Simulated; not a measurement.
## CH4AlFS: frequency calculation

- system: CH4AlFS
- method: RKS PBE0-D4/def2-TZVP

The geometry comes from this level: PBE0-D4/def2-TZVP. Figures and captions count atoms from 1; the log counts them from 0 in places.

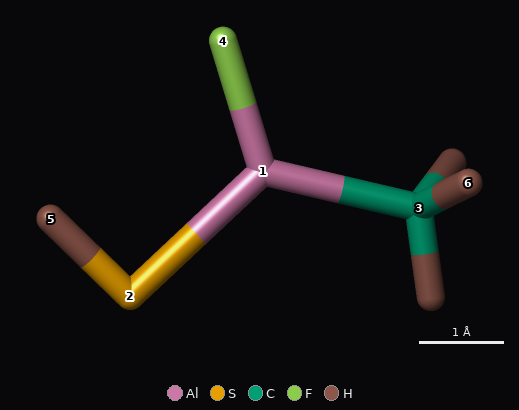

*The input geometry (stick view, seen on its broad side; atoms are numbered from 1 in the order of the input). Sticks mark near contacts.*

### Summary

- outcome: converged
- total energy: −21246.6283 eV
- mean-field energy: −21246.5062 eV
- dispersion energy: −0.1221 eV
- largest force (length of the vector): 0.005 eV/Å
- dipole moment: 1.14 D
- hardware: 4 threads of Arm Neoverse V2, 23 GiB of memory available, shared host
- wall time: 47 s (CPU time 2.9 min)
- peak memory: 0.47 GiB

### Input
```yaml
crystal:
  periodic: [false, false, false]
  atoms:
    - {symbol: Al, position_ang: [0.008895, 0.612857, 0.329178]}
    - {symbol: S, position_ang: [1.696160, 1.467980, -0.748113]}
    - {symbol: C, position_ang: [-1.459863, -0.286427, -0.545625]}
    - {symbol: F, position_ang: [0.042221, 0.772610, 1.973139]}
    - {symbol: H, position_ang: [2.281342, 1.893735, 0.385344]}
    - {symbol: H, position_ang: [-2.407514, 0.214192, -0.326903]}
    - {symbol: H, position_ang: [-1.331410, -0.312444, -1.629987]}
    - {symbol: H, position_ang: [-1.552652, -1.316265, -0.188786]}
basis:
  gaussian: {orbitals: def2-TZVP}
hamiltonian: {xc: pbe0, dispersion: d4}
phonons: {temperatures: {t_min: 298.15, t_max: 900, t_step: 200}}
```

Launched with:
```bash
dft run in.yaml --threads 4 --pin off --events-out ev --progress --plain --max-ram 9574MiB
```

### Output
```
Functional definition: PBE0
  name "PBE0"
  cite "Adamo & Barone, J. Chem. Phys. 110, 6158 (1999) doi:10.1063/1.478522"
  cite "Perdew, Burke & Ernzerhof, Phys. Rev. Lett. 77, 3865 (1996) doi:10.1103/PhysRevLett.77.3865"
  parent pbe
  parameter a = 0.25
  parameter kappa = 0.804
  parameter beta = 0.06672455060314922
  exchange = (1 - a)*pbe_x(kappa = kappa, mu = beta*pi^2/3) + a*exact_x
  correlation = pbe_c(beta = beta)
1062 factors; their error is unknown
mean field evaluation 1: about -21238.8136 eV, gradient 6.2e1 eV
mean field evaluation 2: about -21233.9220 eV, gradient 8.0e1 eV
mean field evaluation 4: about -21246.4376 eV, gradient 3.5e0 eV
mean field evaluation 8: about -21246.4637 eV, gradient 4.2e-2 eV
mean field evaluation 16: about -21246.5062 eV, gradient 1.5e-5 eV
mean field -21246.50615548 eV, -780.7946998148 hartree, gradient 1.5e-5 eV, S^2 0.000000; 0 other end points of the search recorded, 0 dependent functions left out
the calculation of the forces begins
reference -21246.50618546 eV, -780.7947009164 hartree; 24, 24 occupied and 136, 136 virtual orbitals, 1062 factors
these checks for a lower state are left out or cut short: stability, starts, cluster_reference, orbital_swaps, neighbouring_geometries, increment
1062 factors; their error is unknown
mean field -21246.50609201 eV, -780.7946974822 hartree, gradient 2.2e-6 eV, S^2 0.000000; 0 other end points of the search recorded, 0 dependent functions left out
[... from here on the field's lines of each further geometry are left out, up to the last ...]
the calculation of the forces begins
reference -21246.50615887 eV, -780.7946999394 hartree; 24, 24 occupied and 136, 136 virtual orbitals, 1062 factors
these checks for a lower state are left out or cut short: stability, starts, cluster_reference, orbital_swaps, neighbouring_geometries, increment
1062 factors; their error is unknown
mean field -21246.50613910 eV, -780.7946992126 hartree, gradient 1.0e-6 eV, S^2 0.000000; 0 other end points of the search recorded, 0 dependent functions left out
the calculation of the forces begins
reference -21246.50616907 eV, -780.7947003143 hartree; 24, 24 occupied and 136, 136 virtual orbitals, 1062 factors
Total energy: -21246.62827226 eV, -780.7991875238 hartree
Atom 0 at     0.008895     0.612857     0.329178 Å, force     0.000553     0.001067    -0.000755 eV/Å
Atom 1 at     1.696160     1.467980    -0.748113 Å, force    -0.000825    -0.000605     0.001154 eV/Å
Atom 2 at    -1.459863    -0.286427    -0.545625 Å, force    -0.003837    -0.003479    -0.000133 eV/Å
Atom 3 at     0.042221     0.772610     1.973139 Å, force     0.000433     0.000044    -0.000115 eV/Å
Atom 4 at     2.281342     1.893735     0.385344 Å, force     0.000361     0.000228    -0.000127 eV/Å
Atom 5 at    -2.407514     0.214192    -0.326903 Å, force     0.003206    -0.001414    -0.000792 eV/Å
Atom 6 at    -1.331410    -0.312444    -1.629987 Å, force    -0.000169     0.000377     0.002244 eV/Å
Atom 7 at    -1.552652    -1.316265    -0.188786 Å, force     0.000279     0.003781    -0.001475 eV/Å
Dipole moment:    -0.163302    -0.103470    -0.136137 e Å
Vibrations: 52.68 141.97 196.71 206.88 276.51 451.63 617.68 662.37 668.05 710.79 862.67 1225.45 1439.60 1440.48 2708.58 3046.39 3124.86 3139.93 cm⁻¹, zero-point energy 1.300176 eV
```

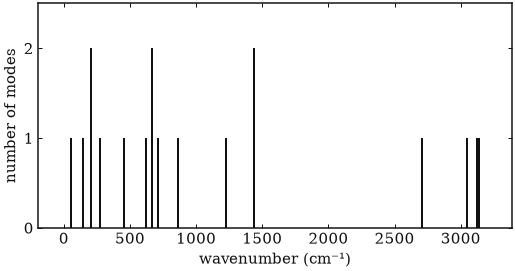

*Harmonic vibrational wavenumbers from the force constants; neighbouring modes closer than 14 cm⁻¹ are counted in one stick.*

18 modes from 53 to 3140 cm⁻¹, none imaginary.

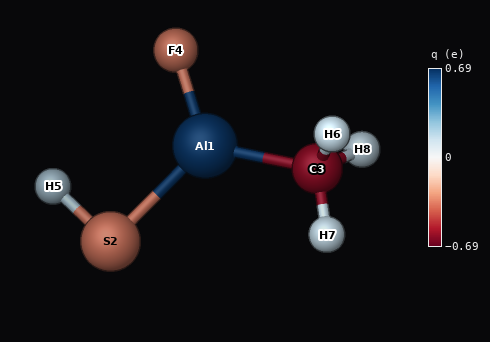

*Mulliken charges, as the colour of each atom (ball-and-stick view, seen at a tilt; atoms are numbered from 1 in the order of the input).*

By element: Al +0.66, S −0.35, C −0.61, F −0.34 and H +0.15 to +0.18 e.
